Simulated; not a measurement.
**A series of single points on CoW₃**

System: CoW₃ (4 atoms in the cell).
Method: Kohn-Sham DFT of a periodic cell, PBEsol, all-electron LAPW, scalar-relativistic, spin-polarised.

The 7 runs differ only in the geometry, by an even scaling of the cell at fixed fractional positions. The structure derives from a Materials Project entry.

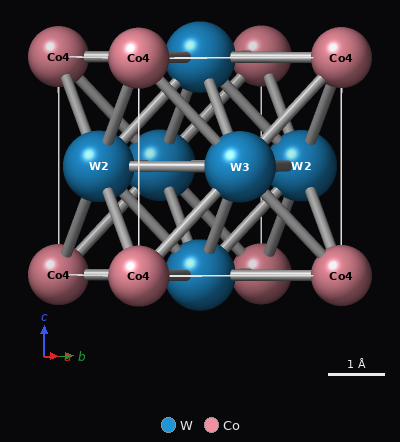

Figure 1. The structure of run 4 (ball-and-stick view of the cell of the calculation, seen at an oblique angle; atoms are numbered from 1 in the order of the input). An atom can appear more than once, as a periodic image.

## Input of run 4
```yaml
crystal:
  lattice:
    - [3.907351, 0.0, 0.0]
    - [0.0, 3.907351, 0.0]
    - [0.0, 0.0, 3.907351]
  atoms:
    - { symbol: W, position: [0.5, 0.5, 0.0] }
    - { symbol: W, position: [0.5, 0.0, 0.5] }
    - { symbol: W, position: [0.0, 0.5, 0.5] }
    - { symbol: Co, position: [0.0, 0.0, 0.0], spin: 2.0 }
kpoints:
  mp_grid: { grid: [7, 7, 7] }
scf:
  occupations: { method: fermi_dirac, width: 0.05 }
hamiltonian:
  xc: pbesol
  pseudopotentials: { kind: all_electron, lapw: { basis_error: 0.001 } }
magnetization:
  spin_polarized: true
output:
  forces: true
  stress: true
  eigenvalues: true
```

Command:
```bash
dft run input.yaml --threads 4 --pin off --max-ram 12288MiB --backend cpu --events-out ev --progress --plain --runs-dir out
```

Run 6 differs from it as follows:
```diff
-    - [3.907351, 0.0, 0.0]
-    - [0.0, 3.907351, 0.0]
-    - [0.0, 0.0, 3.907351]
+    - [3.9587694097, 0.0, 0.0]
+    - [0.0, 3.9587694097, 0.0]
+    - [0.0, 0.0, 3.9587694097]
```

## Results, with one run withheld

```tsv
run	volume per atom (Å³)	free energy per atom, from the lowest run given (meV)	pressure (GPa)
1	14.019	7.91	7.65
2	14.317	0.00	0.97
3	14.615	3.87	−5.02
4	14.914	18.32	−10.40
5	15.212	42.25	−15.22
6	15.510	?	?
7	15.809	114.78	−23.43
```

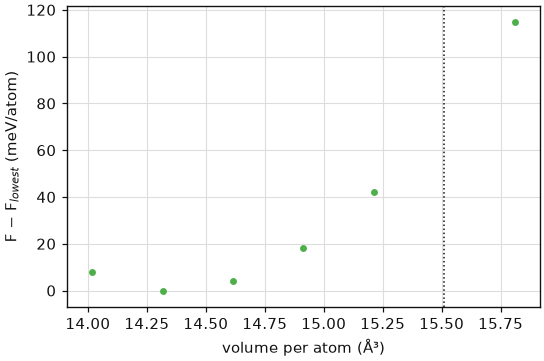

Figure 2. Free energy per atom of the runs given; the dotted line marks run 6.

Estimate the energy of run 6 from the others.

A cubic polynomial in V^(−2/3) (the Birch–Murnaghan form), fitted to the 6 runs given, misses them by at most 0.02 meV per atom. With x = V^(−2/3) − 0.16593 Å⁻², it reads F = 11.371 − 6950.4 x + 1.0465e+06 x² + 8.3281e+05 x³ (meV per atom). At run 6 it gives 74.63 meV per atom, and the run itself gives 74.70. The slope of the fit gives a pressure −dF/dV of −19.54 GPa there, and the run prints −19.55 GPa. The fit has its minimum at 14.363 Å³ per atom, where V d²F/dV² gives 300 GPa: the bulk modulus at this level, since symmetry fixes the shape and the positions.

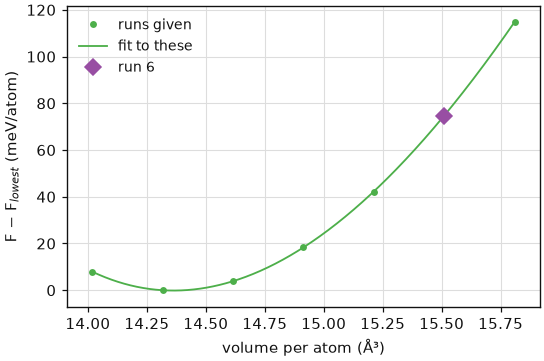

Figure 3. The fit and the withheld run.

## Output, shortened to warnings, some set-up lines, iterations and results (run 6)
```
WARN: the starting moments were not kept: the SCF closed with an absolute magnetisation of 7.7e-6 μB, where they sum to 2 μB in size (1 site). That is at most 0.1 of that sum. Measured as dr2_m measures the in/out step, that magnetisation stands 7.0e-12 eV from none, at or under the dr2_threshold of 1.0e-7 eV: it is no larger than a step whose dr2_m would equal this threshold. The system may hold …
Basis set: ecut = 270.4679088974388 eV, 619 PW (Γ), exchange–correlation at level 2
Symmetry: 48 space group operations
k-points: 20 of 343
Initial density: superposition of atomic densities (chi_scale 0.1, normalization cell)
[...]
SCF iter   1: F=—  HF=-1355106.283383 eV  |F-HF|=—  |Δ(HF+E_count)|=         —  Δρ=4.05e-2 (↑2.16e-2 ↓4.05e-2)  dr2=1.76e0  dr2_m=3.24e-1  M=0.530 μB ∫|m|=0.805 μB  β_m=0.30  …
SCF iter   2: F=—  HF=-1355105.458840 eV  |F-HF|=—  |Δ(HF+E_count)|=   8.25e-1  Δρ=2.45e-2 (↑1.66e-2 ↓2.45e-2)  dr2=4.21e-1  dr2_m=1.62e-1  M=0.538 μB ∫|m|=0.777 μB  β_m=0.52 …
SCF iter   3: F=—  HF=-1355105.635375 eV  |F-HF|=—  |Δ(HF+E_count)|=   1.77e-1  Δρ=2.37e-2 (↑9.42e-3 ↓2.37e-2)  dr2=1.35e0  dr2_m=4.59e-2  M=0.315 μB ∫|m|=0.492 μB  β_m=0.43  …
SCF iter   4: F=—  HF=-1355105.110898 eV  |F-HF|=—  |Δ(HF+E_count)|=   5.24e-1  Δρ=5.38e-3 (↑5.38e-3 ↓2.54e-3)  dr2=4.17e-2  dr2_m=3.24e-3  M=0.302 μB ∫|m|=0.476 μB  β_m=0.46 …
SCF iter   5: F=—  HF=-1355105.112469 eV  |F-HF|=—  |Δ(HF+E_count)|=         —  Δρ=1.90e-3 (↑1.90e-3 ↓1.66e-3)  dr2=2.87e-3  dr2_m=7.87e-4  M=0.196 μB ∫|m|=0.330 μB  β_m=0.50 …
[... 8 lines ...]
SCF iter  14: F=—  HF=-1355105.111967 eV  |F-HF|=—  |Δ(HF+E_count)|=   2.65e-8  Δρ=1.41e-6 (↑1.41e-6 ↓1.34e-6)  dr2=5.49e-9  dr2_m=6.81e-11  M=-0.000 μB ∫|m|=0.000 μB  …
SCF iter  15: F=—  HF=-1355105.111967 eV  |F-HF|=—  |Δ(HF+E_count)|=   9.31e-9  Δρ=1.13e-6 (↑1.01e-6 ↓1.13e-6)  dr2=4.13e-9  dr2_m=1.57e-11  M=-0.000 μB ∫|m|=0.000 μB  …
SCF iter  16: F=—  HF=-1355105.111967 eV  |F-HF|=—  |Δ(HF+E_count)|=   1.40e-9  Δρ=6.85e-7 (↑6.68e-7 ↓6.85e-7)  dr2=1.30e-9  dr2_m=2.85e-12  M=-0.000 μB ∫|m|=0.000 μB  …
SCF iter  17: F=-1355105.111967 eV  HF=-1355105.111967 eV  |F-HF|=2.33e-10  |Δ(HF+E_count)|=   1.63e-9  Δρ=2.86e-7 (↑2.83e-7 ↓2.86e-7)  dr2=1.97e-10  dr2_m=3.27e-13  M=0.000 …
SCF 1 converged in 17 iterations: F = -1355105.111967 eV  dr2 = 1.97e-10
WARN: the starting moments were not kept: the SCF closed with an absolute magnetisation of 7.7e-6 μB, where they sum to 2 μB in size (1 site). That is at most 0.1 of that sum. Measured as dr2_m measures the in/out step, that magnetisation stands 7.0e-12 eV from none, at or under the dr2_threshold …
SCF converged after 17 iterations
Magnetization: 0.0000 μB (65.5000 up, 65.5000 down)
Absolute magnetization: 0.0000 μB (∫|ρ↑−ρ↓|)
Spin contamination: 0.0000 ħ² per cell (⟨S²⟩ above its minimum at these occupations)
Per-site moments (μB) at R_I (Å): [(-4.228409551387813e-7, 1.3996363265201583), (-4.228409551387813e-7, 1.3996363265201583), (-4.228409551387813e-7, 1.3996363265201583), (5.98967152853902e-6, 1.3996363265201583)]
Free energy (F): -1355105.111967 eV
Harris-Foulkes:  -1355105.111967 eV  (|F-HF|=2.33e-10)
Internal energy: -1355105.075313 eV  (E = F + TS)
E sigma→0 (E₀):  -1355105.093640 eV
Entropy (-TS):   -0.036654 eV (-9.163 meV/atom)
Fermi energy:    24.907757 eV
--- Per-component energies (eV) ---
  E_band       = -6609.672434
  E_kinetic    = 1513510.016079
  E_xc         = -27697.537264
  E_electrostatic = -2840917.554128  (all electrons and nuclei)
  E_smearing   = -0.036654  (= −TS)
  E_closure    = 0.000000  (closes the sum)
[...]
```

Warnings of the run: some starting moments were not kept. Spin–orbit coupling is left out, which matters for W.

Time and hardware: 7 timed runs behind this (PBEsol single point; inputs of 4 atoms) took 35 to 41 s of wall time each (median 38 s), on 4 threads of Arm Neoverse V1. The hosts were shared, so the times are rough. The program was a development build.
